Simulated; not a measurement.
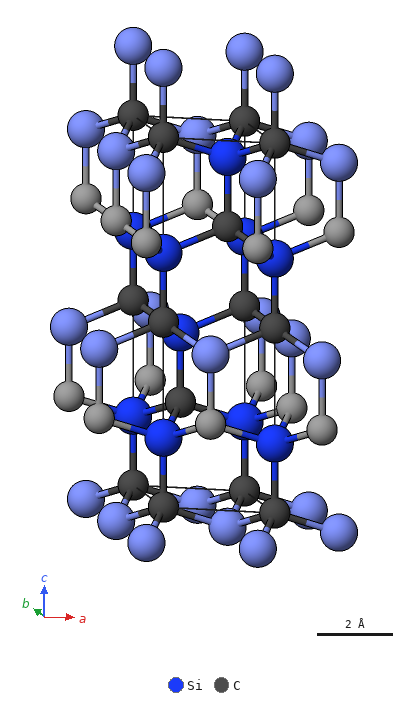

Fig. 1: The input geometry (ball-and-stick view of the cell of the calculation, seen slightly off an axis; neighbours outside the cell are drawn fainter). An atom can appear more than once, as a periodic image. Near neighbours in the periodic cell (some may lie outside the picture): Si has 4 C at 1.88 to 1.89 Å; C has 4 Si at 1.88 to 1.89 Å.

**SiC: single-point calculation**

SiC (8 atoms in the cell), computed with DFT LDA, scalar-relativistic, plane waves, PAW, no spin polarisation.

The structure derives from a Materials Project entry.

## Input
```yaml
crystal:
  lattice:
    - [3.0756941497, 0.0, 0.0]
    - [-1.5378470748, 2.6636292679, 0.0]
    - [0.0, 0.0, 10.07064648]
  atoms:
    - { symbol: Si, position: [0.66666667, 0.33333333, 0.93784198] }
    - { symbol: Si, position: [0.33333333, 0.66666667, 0.43784198] }
    - { symbol: Si, position: [0.0, 0.0, 0.68789438] }
    - { symbol: Si, position: [0.0, 0.0, 0.18789438] }
    - { symbol: C, position: [0.66666667, 0.33333333, 0.74980259] }
    - { symbol: C, position: [0.33333333, 0.66666667, 0.24980259] }
    - { symbol: C, position: [0.0, 0.0, 0.50046005] }
    - { symbol: C, position: [0.0, 0.0, 0.00046005] }
basis:
  ecutwfc: 420
kpoints:
  mp_grid: { grid: [6, 6, 2] }
hamiltonian:
  xc: lda
scf:
  occupations: { method: gaussian, width: 0.1 }
output:
  forces: true
  stress: true
  eigenvalues: true
```

Run on 2 threads of Arm Neoverse V2, 24 GiB of memory available, shared host.

Launched with:
```bash
dft run input.yaml --threads 2 --pin off --max-ram 5120MiB --backend cpu --events-out ev --progress --plain --runs-dir out
```

## Log
```
Engine: dft, aarch64-unknown-linux-gnu
Pseudopotentials: kind: paw
Pseudopotential: Si, paw, valence charge 4, recommended cutoff 420 eV (normal), Si.paw
Pseudopotential: C, paw, valence charge 4, recommended cutoff 420 eV (normal), C.paw
Functional definition: SPW92
  exchange = slater_x
  correlation = pw_c
Crystal: 8 atoms, lattice volume = 82.504 Å³
Basis set: ecut = 420 eV, 1605 PW (Γ)
Bands: 24, of which v1, the nominal top of the filled ones, is band 16 counted from 1 (15 counted from 0)
Symmetry: 12 space group operations
Space group: P63mc (ITA 186), of the structure as read, at distance tolerance 4.4e-5 Å
k-points: 14 of 72
Non-local potential: Si, projectors of the file, l = 0: 2, l = 1: 2, l = 2: 2
Non-local potential: C, projectors of the file, l = 0: 2, l = 1: 2, l = 2: 1
PAW form: soft (Blöchl's): semilocal exchange-correlation on the pseudo side does not see the compensation charge
PAW frozen core: Si, regenerated for the run's functional, and the local potential with it (the file was generated under x = pbe(κ = 0.804, μ = 0.2195149727645171), c = pbe(β = 0.06672455060314922))
PAW frozen core: C, regenerated for the run's functional, and the local potential with it (the file was generated under x = pbe(κ = 0.804, μ = 0.2195149727645171), c = pbe(β = 0.06672455060314922))
PAW one-centre angular grid: Si, 110 points (default); XC on 64 Gauss nodes
PAW one-centre angular grid: C, 110 points (default); XC on 64 Gauss nodes
Initial density: superposition of atomic densities (neutral atoms: chi_scale 0, normalization atom), corrected by the library's trained network
Initial wavefunctions: pseudopotential atomic-orbital guess
Functional: x = slater, c = lda
SCF iter   1: F=—  HF=-3408.788413 eV  |F-HF|=—  |Δ(HF+E_count)|=         —  Δρ=7.70e-3  dr2=5.10e-2  ethr=1.77e-3  ⟨swp⟩=6.1  Hψ=1879  notcnv=0
preconditioner: auto → none  [insulator: Δε(μ)=2.101 eV  Ē_g=11.825 eV  σ=0.100 eV  W_gap=1.00  n_scr=6 (ndim 8)  ℏωp=23.1 eV  f_vac=0.000  D(μ)=0.00/eV (n_scr^D=0)  ε∞_Penn≈4.8]
SCF iter   2: F=—  HF=-3408.774124 eV  |F-HF|=—  |Δ(HF+E_count)|=   1.43e-2  Δρ=2.67e-3  dr2=2.47e-3  ethr=1.59e-4  ⟨swp⟩=2.0  Hψ=640  notcnv=0  defer=2
SCF iter   3: F=—  HF=-3408.773552 eV  |F-HF|=—  |Δ(HF+E_count)|=   5.73e-4  Δρ=9.21e-4  dr2=2.95e-4  ethr=7.73e-6  ⟨swp⟩=1.0  Hψ=292  notcnv=0
automatic band count: iteration 3 solves 22 bands in place of 24: the levels show a gap, and the empty bands left out lie too high to hold charge; the band table lists the bands solved (type scf.n_extra_bands for more)
SCF iter   4: F=—  HF=-3408.773498 eV  |F-HF|=—  |Δ(HF+E_count)|=   5.39e-5  Δρ=7.29e-5  dr2=1.12e-5  ethr=9.21e-7  ⟨swp⟩=2.1  Hψ=509  notcnv=0
SCF iter   5: F=—  HF=-3408.773487 eV  |F-HF|=—  |Δ(HF+E_count)|=   1.11e-5  Δρ=2.28e-5  dr2=4.68e-7  ethr=3.50e-8  ⟨swp⟩=2.0  Hψ=444  notcnv=0
SCF iter   6: F=-3408.773486 eV  HF=-3408.773486 eV  |F-HF|=6.90e-9  |Δ(HF+E_count)|=   3.46e-8  Δρ=7.64e-6  dr2=3.56e-8  ethr=3.13e-10  ⟨swp⟩=8.5  Hψ=1494  notcnv=0
SCF 1 converged in 6 iterations: F = -3408.773486 eV  dr2 = 3.56e-8
  greatest PAW one-centre occupation: 0.638 electrons in one spin orbital (limit 2), on the C atom at site 5 (counted from 0), in its partial waves of l = 0
SCF converged after 6 iterations
Free energy (F): -3408.773486 eV
Harris-Foulkes:  -3408.773486 eV  (|F-HF|=6.90e-9)
Internal energy: -3408.773486 eV  (E = F + TS)
E sigma→0 (E₀):  -3408.773486 eV
Fermi energy:    10.440822 eV
--- Per-component energies (eV) ---
  E_band       = 109.262467
  E_kinetic    = 543.663810
  E_local      = -426.020972  (includes V_loc(G=0)·N_el)
  E_nonlocal   = 215.721187
  E_hartree    = 127.873840
  E_xc         = -419.105917
  E_vxc        = -437.838888  (∫ρ·V_xc dr)
  E_paw        = -2311.972839  (= ΣΔE_a)
  E_vpaw       = -42.010628  (= ΣTr[D̂ρ^β])
  E_aug_tail   = 0.000062  (compensation charges beyond the density's cutoff)
  E_ewald      = -1139.521310
  E_core_change = 0.588653  (= ΣΔE_core)
  E_smearing   = -0.000000  (= −TS)
  E_closure    = -0.000000  (closes the sum)
  Σ components = -3408.773486   (vs F -3408.773486, Δ=0.00e0)
--- Forces (eV/Å), atoms counted from 1 ---
  atom   1  Si     0.00000000    -0.00000000     0.01043399
  atom   2  Si    -0.00000000    -0.00000000     0.01043399
  atom   3  Si    -0.00000000     0.00000000     0.00170066
  atom   4  Si     0.00000000     0.00000000     0.00170066
  atom   5  C      0.00000000    -0.00000000    -0.00655379
  atom   6  C      0.00000000     0.00000000    -0.00655379
  atom   7  C      0.00000000    -0.00000000    -0.00561396
  atom   8  C     -0.00000000     0.00000000    -0.00561396
  max |Σ_I F_I| component: 6.62e-5 eV/Å
--- Stress (GPa, compression-positive) ---
       -3.727338       0.000000      -0.000000
        0.000000      -3.727338      -0.000000
       -0.000000      -0.000000      -3.916109
  P = ⅓ Tr σ = -3.7903 GPa (-37.903 kbar)
--- Band table (eV; the first three rows and the last of 14) ---
  k-point 0: bands = ["-6.0674", "-4.8814", "-4.8464", "-2.4400", "0.7061", "4.9878", "5.0255", "8.1663", "8.1663", "8.6285", "8.6285", "8.7687", "8.7687", "9.3009", "9.3547", "9.3547", "14.4178", "14.9907", "15.6241", "15.6940", "16.2376", "16.2376"]
  k-point 1: bands = ["-5.7611", "-5.7611", "-3.4915", "-3.4915", "2.2478", "2.2478", "7.8206", "7.8206", "8.3103", "8.3103", "8.3103", "8.3103", "9.1476", "9.1476", "9.1476", "9.1476", "14.6228", "14.6228", "16.0998", "16.0998", "16.3305", "16.3305"]
  k-point 2: bands = ["-5.5848", "-4.4152", "-4.3778", "-2.0357", "1.1422", "5.0170", "5.0815", "6.0558", "6.9134", "7.0636", "7.4314", "7.8427", "8.1268", "8.1857", "8.9660", "9.1079", "14.0484", "14.7370", "15.0090", "16.0904", "16.4663", "16.7384"]
  k-point 13: bands = ["-1.3871", "-1.3871", "-1.3099", "-1.3099", "1.9691", "1.9691", "2.2919", "2.2919", "3.5829", "3.5829", "4.3018", "4.3018", "6.5941", "6.5941", "6.8936", "6.8936", "12.5052", "12.5052", "15.9742", "15.9742", "15.9768", "15.9768"]
```

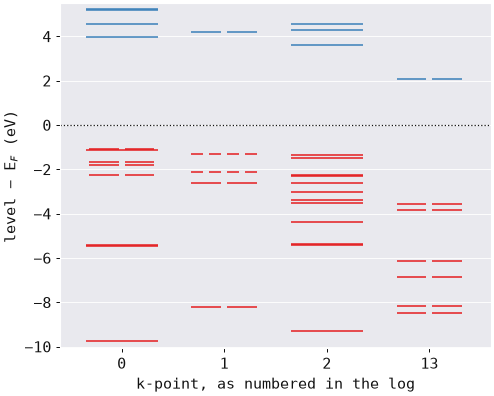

Fig. 2: Kohn–Sham levels near the Fermi level (dotted) at the few k-points that the log prints; levels within 0.02 eV of each other stand side by side. Among these points the highest filled and lowest empty levels are 3.15 eV apart; the gap on the full mesh, 2.17 eV, has an edge at a point that isn't printed.

## Key numbers

```json
{"quantity": "outcome", "value": "converged"}
{"quantity": "space group (tolerance 0.01 Å)", "value": "P6₃mc (186)"}
{"quantity": "electrons treated", "value": "32"}
{"quantity": "free energy", "value": "−3408.7735 eV"}
{"quantity": "Fermi energy", "value": "10.441 eV"}
{"quantity": "gap on the k-point mesh", "value": "2.17 eV"}
{"quantity": "pressure", "value": "−3.79 GPa"}
{"quantity": "largest force (length of the vector)", "value": "0.010 eV/Å"}
{"quantity": "wall time", "value": "1 s (CPU time 1.9 s)"}
{"quantity": "peak memory", "value": "0.28 GiB"}
```
